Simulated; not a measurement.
# Charge state +3 of H_N in GaN (P6_3mc), part 2 of 2

How does the lattice of GaN (P6_3mc) respond to H_N at charge +3, and which states lie at the filling edge? The model is a cell of 72 host atoms with 1 N taken out and 1 H put in.

Plane-wave PAW DFT, r2SCAN and PBEsol; relaxation and single points of a defect supercell at fixed charge in a uniform background.

So far: Starting point; Relaxation, r2SCAN.

## Step 2: Relaxation, r2SCAN (continued)

Level of this step: plane-wave PAW DFT, r2SCAN; relaxation of all atoms of a defect supercell at fixed charge in a uniform background; PAW set soft_1.

Step by step:

| step | energy less that of the first step (eV) | largest force component (eV/Å) |
| --- | --- | --- |
| 1 | 0.0000 | 2.7934 |
| 2 | -2.1344 | 1.1294 |
| 3 | -2.6622 | 0.2439 |
| 4 | -2.7070 | 0.0875 |
| 5 | -2.7121 | 0.0871 |
| 6 | -2.7136 | 0.0584 |
| 7 | -2.7161 | 0.0286 |
| 8 | -2.7174 | 0.0428 |
| 9 | -2.7167 | 0.0486 |
| 10 | -2.7181 | 0.0082 |

Relaxation step 9 was tried and not accepted.

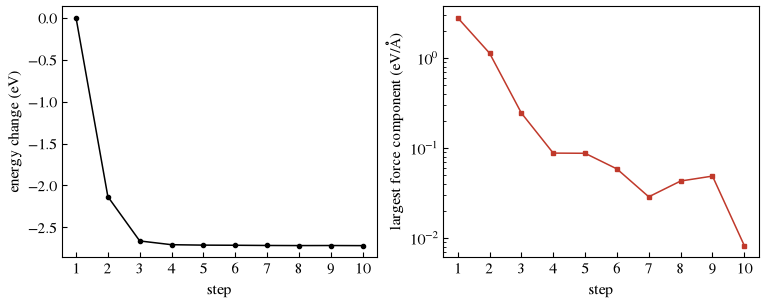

Energy and largest force along the relaxation.

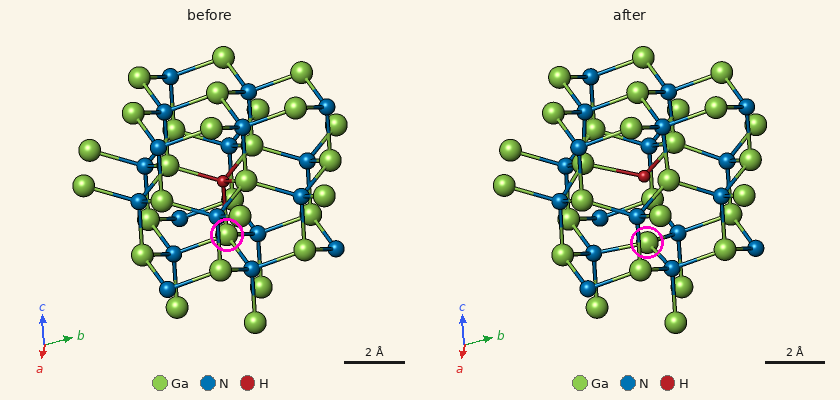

Before and after: the atoms that start within 5 Å of the centre. Ga33, which moves most, is ringed if it is among them.

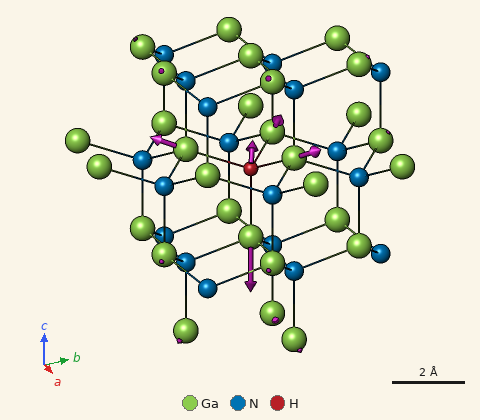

Displacements in the relaxation from the typed sites near the centre, exaggerated, the mean shift taken out; the longest in the cell stands for 0.31 Å.

The atoms that moved most (Å, from the sites as typed, ahead of the random displacement, the mean shift of all atoms taken out):

| atom | dx | dy | dz | length |
| --- | --- | --- | --- | --- |
| Ga33 | -0.002 | -0.001 | -0.307 | 0.307 |
| Ga58 | 0.176 | 0.105 | 0.080 | 0.220 |
| Ga26 | -0.005 | -0.179 | 0.070 | 0.192 |
| H35 | -0.098 | 0.030 | 0.134 | 0.169 |
| Ga34 | -0.105 | 0.059 | 0.050 | 0.130 |
| Ga38 | -0.028 | 0.016 | -0.032 | 0.046 |
| Ga30 | -0.006 | -0.018 | -0.031 | 0.036 |
| Ga62 | 0.013 | 0.013 | -0.028 | 0.033 |

The largest force component ends at 0.0082 eV/Å, within the tolerance of 0.02 eV/Å. The energy fell by 2.72 eV, counted from the randomly displaced start.

Neighbours of H35 at the end:

```
atom  distance (Å)
Ga34         1.939
Ga26         2.127
Ga58         2.193
Ga33         2.397
 N40         3.007
 N11         3.077
 N32         3.090
 N43         3.100
Ga37         3.110
 N64         3.119
  N3         3.158
```

## Step 3: Single point on the relaxed structure

The relaxed structure is kept and the sampling changed to a 2×2×2 shifted mesh. This run also reports how far each state near the gap is spread, and the spin density at the nuclei.

The sampling is now a 2×2×2 shifted mesh.

The input, qp3_M1.point/input.yaml:

```yaml
crystal:
  checkpoint: "../qp3_M1.relax.run"
  host: checkpoint
total_charge: 3
basis:
  ecutwfc: 500
  xc_grid: 2
hamiltonian:
  xc: r2scan
  pseudopotentials: { kind: paw, paw: { folder: soft_1 } }
kpoints:
  mp_grid: { grid: [2, 2, 2], shift: [0.5, 0.5, 0.5] }
magnetization:
  spin_polarized: true
  initial_magnetization: 1
  spin_locking: { lock_magnetization: hard }
scf:
  occupations: { method: fermi_dirac, width: 0.01 }
  max_iter: 80
output:
  forces: true
  eigenvalues: true
  charged_corrections:
    epsilon: [5.83, 5.83, 6.02]
    static_epsilon: [10.1, 10.1, 11.19]
    defect_position: [0.555556, 0.444444, 0.437947]
  eigenstates: { localisation: true }
  populations: true
  efg: {}
checkpoint:
  read: "../qp3_M1.relax.run"
  write: "../qp3_M1.point.run"
  compress: false
  write_wavefunctions: false
  write_every: 100000
```

Command:

```
$ dft run input.yaml --threads 4 --pin off --max-ram 15073MiB --backend cpu --events-out ev --progress --plain --runs-dir out
```

Numbers of over 12 decimals in the logs are rounded to 6 here.

Log:

```text
[...]
crystal.checkpoint: the structure is that of <dir>, a `relax` run, at its step 10: its result, under r2scan at a charge of 3 e; 72 atoms read, 0 with a starting moment; crystal.structure_sha256 for this input is
[...]
Crystal: 72 atoms, lattice volume = 818.845 Å³
Basis set: ecut = 500 eV, 20899 PW (Γ), exchange–correlation on 144×144×160 points (8 copies of the dense FFT grid, shifted against one another)
Bands: 393, of which v1, the nominal top of the filled ones, is band 321 counted from 1 (320 counted from 0)
Symmetry: 1 space group operations
[...]
k-points: 4 of 8 (time reversal used)
[...]
Stability of the state it starts from, as read at its close in the collinear treatment: not read, because the mixer in use, unlike msr1, does not test its closes by its own steps (another_mixer); its run was given moments
Starting moments: Σ|m| = 1 μB on 72 of 72 sites; this step starts from the density that it was given
[...]
SCF iter   1: F=—  HF=-150008.883346 eV  |F-HF|=—  |Δ(HF+E_count)|=         —  Δρ=2.43e-3 (↑1.28e-3 ↓2.43e-3)  dr2=5.27e-2  dr2_τ=8.83e-4  dr2_m=1.42e-2  M=1.000 μB ∫|m|=1.223 μB  β_m=1.20  ethr=7.98e-6  ⟨swp⟩=3.0  Hψ=18162  notcnv=0
[...]
spin=Collinear: Kerker preconditioning applied to the charge; magnetization (m = ρ↑ − ρ↓) channel mixes plain (no charge-response kernel on spin).
SCF iter   2: F=—  HF=-150008.892403 eV  |F-HF|=—  |Δ(HF+E_count)|=   9.06e-3  Δρ=1.18e-3 (↑9.29e-4 ↓1.18e-3)  dr2=3.02e-2  dr2_τ=9.12e-5  dr2_m=2.85e-4  M=1.000 μB ∫|m|=1.224 μB  β_m=1.20  ethr=7.98e-6  ⟨swp⟩=2.8  Hψ=6294  notcnv=0  κ⁻¹=1.0e0(r=1)
[...]
SCF iter  12: F=-150008.895531 eV  HF=-150008.895531 eV  |F-HF|=1.86e-9  |Δ(HF+E_count)|=   2.13e-8  Δρ=6.85e-7 (↑6.53e-7 ↓6.85e-7)  dr2=8.36e-9  dr2_τ=6.69e-11  dr2_m=9.32e-11  M=1.000 μB ∫|m|=1.222 μB  ethr=4.97e-12  ⟨swp⟩=2.0  Hψ=5741  notcnv=0
SCF 1 converged in 12 iterations: F = -150008.895531 eV  dr2 = 8.36e-9
[...]
this state was not tested for a lower state beside it, because the mixer in use, unlike msr1, does not test its closes by its own steps (another_mixer; see scf.mixing.algorithm and scf.lower_state_search)
SCF converged after 12 iterations
Magnetization: 1.0000 μB (321.0000 up, 320.0000 down)
Absolute magnetization: 1.2231 μB (∫|ρ↑−ρ↓|, with the PAW one-centre terms)
[...]
Per-site moments (μB) at R_I (Å): [(0.000865456, 0.798881), (0.000565875, 0.799609), (0.00955508, 0.781408), [... 69 left out ...]
Free energy (F): -150008.895531 eV
[...]
Internal energy: -150008.891487 eV  (E = F + TS)
E sigma→0 (E₀):  -150008.893509 eV
Entropy (-TS):   -0.004044 eV (-0.056 meV/atom)
Fermi energy:    9.130983 (↑ 10.754646, ↓ 9.097704) eV
[...]
--- Forces (eV/Å), atoms counted from 1 ---
  atom   1  Ga    -0.06733443     0.02264477    -0.10923068
  atom   2  Ga     0.01399925    -0.00058540     0.01030763
  [... 8 atoms left out ...]
  atom  11  N      0.00765702     0.00367495     0.01779530
  [... 14 atoms left out ...]
  atom  26  Ga    -0.00705786     0.04036410     0.00955987
  atom  27  N      0.02606387    -0.02665754     0.00224182
  [... 5 atoms left out ...]
  atom  33  Ga     0.01505786    -0.00058090    -0.02004638
  atom  34  Ga    -0.00436179     0.00476538     0.00672662
  atom  35  H      0.04722015    -0.03107683     0.00453083
  [... 7 atoms left out ...]
  atom  43  N     -0.00925921    -0.00461156     0.02290868
  [... 14 atoms left out ...]
  atom  58  Ga    -0.06379004    -0.02149330    -0.00095358
  atom  59  N      0.04602475    -0.00996578     0.01838295
  atom  60  N      0.01809073    -0.03378286    -0.00475966
  [... 12 atoms left out ...]
  max |Σ_I F_I| component: 1.09e-2 eV/Å
--- PAW observables at the nuclei: V_zz in 10²¹ V/m², potentials from the cell's mean, atoms counted from 1 ---
  [... 20 lines on atoms farther from the defect left out ...]
  atom  11  N  V_zz =    +1.012113   η = 0.5717   by run symmetry: allowed
            electrostatic potential = -517.526316 V   contact ρ = 1412.397595 e/Å³   contact ρ_s (e/Å³): all electrons +0.006907, valence +0.024594
  [... 28 lines on atoms farther from the defect left out ...]
  atom  26  Ga V_zz =   +21.301594   η = 0.0108   by run symmetry: allowed
[...]
atom  27  N  V_zz =    +1.191774   η = 0.6359   by run symmetry: allowed
[...]
atom  33  Ga V_zz =   +25.272602   η = 0.0019   by run symmetry: allowed
[...]
atom  34  Ga V_zz =   +16.942901   η = 0.0135   by run symmetry: allowed
[...]
atom  35  H  V_zz =    +0.206413   η = 0.5435   by run symmetry: allowed
[...]
atom  43  N  V_zz =    +1.062968   η = 0.5190   by run symmetry: allowed
[...]
atom  58  Ga V_zz =   +22.484947   η = 0.0091   by run symmetry: allowed
[...]
atom  59  N  V_zz =    +1.168388   η = 0.7445   by run symmetry: allowed
[...]
atom  60  N  V_zz =    +1.161755   η = 0.6780   by run symmetry: allowed
[...]
F Makov-Payne    = n/a  (the rows are of the electrons' constant alone; dft place-levels tells what screens the charge)
[...]
--- Band table (eV; the first three rows and the last of 8) ---
[...]
[... further k-points left out ...]
--- Löwdin populations: 72 sites ---
  site symbol       q [e]    m [muB]
     0     Ga     12.1113    -0.0035
     1     Ga     12.1119    -0.0035
  [... 8 atoms left out ...]
    10      N      5.7866     0.0157
  [... 14 atoms left out ...]
    25     Ga     12.1442    -0.0008
    26      N      5.7849     0.0157
  [... 5 atoms left out ...]
    32     Ga     12.1126    -0.0009
    33     Ga     12.1735    -0.0014
    34      H      1.1494    -0.0002
  [... 7 atoms left out ...]
    42      N      5.7861     0.0158
  [... 14 atoms left out ...]
    57     Ga     12.1360    -0.0007
    58      N      5.7848     0.0154
    59      N      5.7872     0.0173
  [... 12 atoms left out ...]
  spilling = 0.001659 (of n_electrons = 641.000000)
```

Run time: 6.4 min. Hardware: 4 threads of Arm Neoverse V2, shared host; peak memory 8 GiB.

Under r2SCAN at a 2×2×2 shifted mesh the largest force component on this structure is 0.16 eV/Å, so it isn't at rest in these settings.

States next to the filling edge at the first k-point, on the run's own zero (eigenstates.tsv). The participation number counts the atoms that a state is spread over, of 72; bands count from 0.

```
spin  band  energy (eV)  occupation  participation  largest share on  share
down   315        8.650        1.00           35.6               N72   0.06
down   316        8.736        1.00           41.5               N47   0.05
down   317        8.758        1.00           39.0               N63   0.06
down   318        8.808        1.00           37.8               N12   0.04
down   319        9.000        1.00           41.8               N51   0.04
down   320        9.080        0.86           38.1               N23   0.05
down   321       12.399        0.00           12.5               H35   0.17
down   322       12.691        0.00           12.0               H35   0.19
down   323       12.841        0.00           10.9              Ga33   0.22
down   324       13.504        0.00           58.9              Ga58   0.04
down   325       14.142        0.00           54.0              Ga26   0.04
  up   315        8.597        1.00           36.4               N72   0.06
  up   316        8.679        1.00           42.3               N47   0.05
  up   317        8.698        1.00           39.4               N63   0.05
  up   318        8.761        1.00           38.2               N12   0.04
  up   319        8.948        1.00           41.8               N51   0.04
  up   320        9.021        1.00           39.5               N23   0.05
  up   321       12.387        0.00           12.7               H35   0.17
  up   322       12.680        0.00           12.0               H35   0.19
  up   323       12.825        0.00           11.1              Ga33   0.21
  up   324       13.477        0.00           58.2              Ga58   0.04
  up   325       14.120        0.00           54.1              Ga26   0.04
```

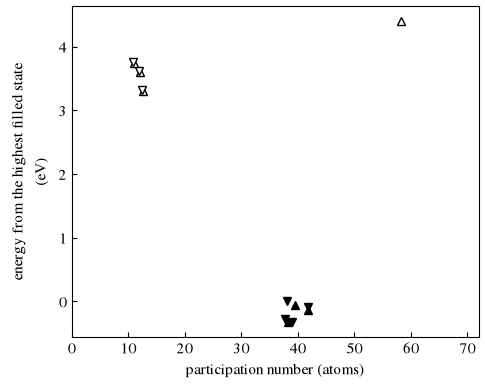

States next to the filling edge at the first k-point: energy against spread. Filled marks are occupied, open marks empty; triangles up and down are the spins.

Löwdin populations of the atoms near the centre, and their excess over far atoms of the same element, which can also hold differences between inequivalent host sites (the log counts sites from 0):

| atom | distance from the centre (Å) | electrons | excess |
| --- | --- | --- | --- |
| H35 | 0.17 | 1.149 | - |
| Ga34 | 2.08 | 12.173 | 0.057 |
| Ga26 | 2.14 | 12.144 | 0.028 |
| Ga58 | 2.16 | 12.136 | 0.019 |
| Ga33 | 2.26 | 12.113 | -0.004 |
| N27 | 3.17 | 5.785 | -0.002 |
| N59 | 3.17 | 5.785 | -0.002 |
| N43 | 3.17 | 5.786 | -0.001 |

The largest moments in the atoms' spheres: N23 0.05, N55 0.04, N31 0.04, N63 0.04, N15 0.04, N47 0.04 μB.

Contact couplings A = (2/3) μ0 ge μB gN μN ρs / (2S h), for each element's most abundant magnetic isotope:

```csv
atom,isotope,distance from the centre (Å),contact spin density (e/Å³),A (MHz)
Ga46,69Ga,6.64,-0.328,-52.3
Ga14,69Ga,6.64,-0.328,-52.3
Ga54,69Ga,5.83,-0.325,-51.8
Ga6,69Ga,5.85,-0.321,-51.2
Ga70,69Ga,5.84,-0.320,-51.0
Ga22,69Ga,6.65,-0.306,-48.8
Ga53,69Ga,6.39,-0.282,-44.9
Ga21,69Ga,6.39,-0.267,-42.6
Ga38,69Ga,4.94,-0.249,-39.6
Ga49,69Ga,5.84,-0.239,-38.1
```

## Step 4: Single point, PBEsol

PBEsol on the same structure is run to see how far the result rests on the functional, though not on the errors that semilocal functionals share.

The input, qp3_M1.pbesol/input.yaml:

```yaml
crystal:
  checkpoint: "../qp3_M1.relax.run"
  host: checkpoint
total_charge: 3
basis:
  ecutwfc: 420
  xc_grid: 2
hamiltonian:
  xc: pbesol
  pseudopotentials: { kind: paw, paw: { folder: soft_1 }, xc_functional: pbe }
kpoints:
  mp_grid: { grid: [2, 2, 2], shift: [0.5, 0.5, 0.5] }
magnetization:
  spin_polarized: true
  initial_magnetization: 1
  spin_locking: { lock_magnetization: hard }
scf:
  occupations: { method: fermi_dirac, width: 0.01 }
  max_iter: 80
output:
  forces: true
  eigenvalues: true
  charged_corrections:
    epsilon: [5.83, 5.83, 6.02]
    static_epsilon: [10.1, 10.1, 11.19]
    defect_position: [0.555556, 0.444444, 0.437947]
checkpoint:
  write: "../qp3_M1.pbesol.run"
  compress: false
  write_wavefunctions: false
  write_every: 100000
```

Log:

```text
[...]
Crystal: 72 atoms, lattice volume = 818.845 Å³
Basis set: ecut = 420 eV, 15995 PW (Γ), exchange–correlation on 128×128×144 points (8 copies of the dense FFT grid, shifted against one another)
Bands: 393, of which v1, the nominal top of the filled ones, is band 321 counted from 1 (320 counted from 0)
Symmetry: 1 space group operations
[...]
k-points: 4 of 8 (time reversal used)
[...]
Starting moments: Σ|m| = 1 μB on 72 of 72 sites
[...]
SCF iter   1: F=—  HF=-148113.814420 eV  |F-HF|=—  |Δ(HF+E_count)|=         —  Δρ=5.85e-2 (↑5.80e-2 ↓5.85e-2)  dr2=8.37e1  dr2_m=1.91e-2  M=1.000 μB ∫|m|=1.014 μB  β_m=0.30  ethr=3.10e-3  ⟨swp⟩=4.2  Hψ=9892  notcnv=0  defer=86
[...]
--- Forces (eV/Å), atoms counted from 1 ---
  atom   1  Ga    -0.06046192     0.02468464    -0.09845670
  atom   2  Ga     0.01873946     0.00023176     0.01817046
  [... 8 atoms left out ...]
  atom  11  N     -0.01586125    -0.01868105    -0.00601477
  [... 14 atoms left out ...]
  atom  26  Ga    -0.00473098     0.09428128    -0.00578401
  atom  27  N      0.06406883    -0.03826751    -0.02453013
  [... 5 atoms left out ...]
  atom  33  Ga     0.01530140    -0.00111375     0.05237757
  atom  34  Ga     0.02456591    -0.01089223    -0.00023318
  atom  35  H      0.06359852    -0.03693171    -0.00652219
  [... 7 atoms left out ...]
  atom  43  N     -0.00237097     0.02686646    -0.00058410
  [... 14 atoms left out ...]
  atom  58  Ga    -0.11197962    -0.05134283    -0.01631161
  atom  59  N      0.07594297    -0.03994056    -0.01156684
  atom  60  N      0.06367895    -0.00722739    -0.01001088
  [... 12 atoms left out ...]
  max |Σ_I F_I| component: 1.26e-5 eV/Å
[...]
--- Band table (eV; the first three rows and the last of 8) ---
[...]
[... further k-points left out ...]
[key lines of the parts left out:]
SCF converged after 12 iterations
Magnetization: 1.0000 μB (321.0000 up, 320.0000 down)
Free energy (F): -148087.790571 eV
Fermi energy:    9.266292 (↑ 10.676743, ↓ 9.222972) eV
```

Run time: 3.6 min. Hardware: 4 threads; peak memory 6.1 GiB.

Under PBEsol at a 2×2×2 shifted mesh the largest force component on this structure is 0.15 eV/Å, so it isn't at rest in these settings.

The largest moments in the atoms' spheres: N23 0.04, N55 0.04, N31 0.03, N63 0.03, N15 0.03, N47 0.03 μB.

From the caveats of place-levels on the r2SCAN run of this state at a 2×2×2 shifted mesh, each cut to its opening words:

- charge +3 (1 μB): it parts from the run at its places by a charge that spreads by about 2.6 Å along one vector (1.4 Å or more is wide), by its potential at epsilon [5.83, 5.83, [...]
- charge +3 (1 μB): a band-filling correction moves a carrier to the host's band edge, which changes its energy by -0.807 eV
- charge +3 (1 μB): the host's ions (past the first shell or, of a walk that freed a part, those that it held) aren't shown at rest: they stand up to 0.043 Å off their sites, 0.25 [...]
- charge +3 (1 μB): its moments are held at its close (magnetization.spin_locking), by a field of 0.033 eV a Bohr magneton, and its energy and levels are of the state that this [...]
- charge +3 (1 μB): flagged: stability check not made

## Step 5: Outcome

```
charge                                                                 : +3
total moment                                                           : 1.00 μB, locked in the input
energy gained in the first finished relaxation of this state as set up : 2.72 eV, from the randomly displaced start
largest displacement from the ideal sites (r2SCAN)                     : 0.31 Å
neighbours of H35 (r2SCAN)                                             : Ga 1.94, Ga 2.13, Ga 2.19, Ga 2.40, N 3.01, N 3.08, N 3.09, N 3.10, Ga 3.11, N 3.12 Å
move of H35 off its site                                               : 0.17 Å
states at the filling edge                                             : filled in part
largest moment in an atom's sphere                                     : 0.05 μB on N23
largest moment in an atom's sphere                                     : 0.04 μB on N23
```

At charge +3 the cell relaxes by 2.72 eV from its start (a figure that depends in part on that start) in its first finished relaxation; after the last one (r2SCAN) atoms stand up to 0.31 Å from the ideal sites. place-levels (r2SCAN) holds charge +3 at 1 μB, and puts (+3/+2) at 0.00 eV (with band filling) above the valence top, with a gap of 2.35 eV. The energy fell by 2.718 eV from the randomly displaced start; against the sites as typed, Ga33 ends farthest off, by 0.31 Å, once the mean shift is taken out. Under r2SCAN at a 2×2×2 shifted mesh the largest force component on this structure is 0.16 eV/Å, so it isn't at rest in these settings. Against a neutral run at the same places, place-levels reads the difference in charge as wide (2.65 Å where it is widest against the cell, wide from 1.43 Å); the carrier so read can be that of either run. Under r2SCAN at a 2×2×2 shifted mesh, some levels at the filling edge are filled in part, under a smearing of 0.01 eV. Under r2SCAN at a 2×2×2 shifted mesh, the place-levels run that reads this state adds a band-filling term of -0.81 eV, which it does where it finds carriers beyond a band edge of the host. Under r2SCAN the spin or a carrier reads as spread out; as far as it is, those hyperfine couplings shrink as the cell grows and aren't those of a centre alone. Under PBEsol at a 2×2×2 shifted mesh, the place-levels run that reads this state adds a band-filling term of -0.82 eV, which it does where it finds carriers beyond a band edge of the host. Limits: r2SCAN makes the gap too small and tends to spread out bound carriers; force components of up to 0.16 eV/Å remain in a run at the final settings.

[Logs are printed without paths, hosts, clocks, repeated set-up lines and the standing remarks that a program may print on its own settings, such as how far it seeks lower states.]

[Hosts, paths, dates, database ids (printed as entryN), source tags and the programs' standing remarks are cut or masked in the printed files.]

[A defect's name tells the site on which it was built; relaxed atoms can leave that site.]

[For some hosts the program warned that the k-mesh of the response run may be too coarse for force constants and the static dielectric constant; such warnings are not shown here.]
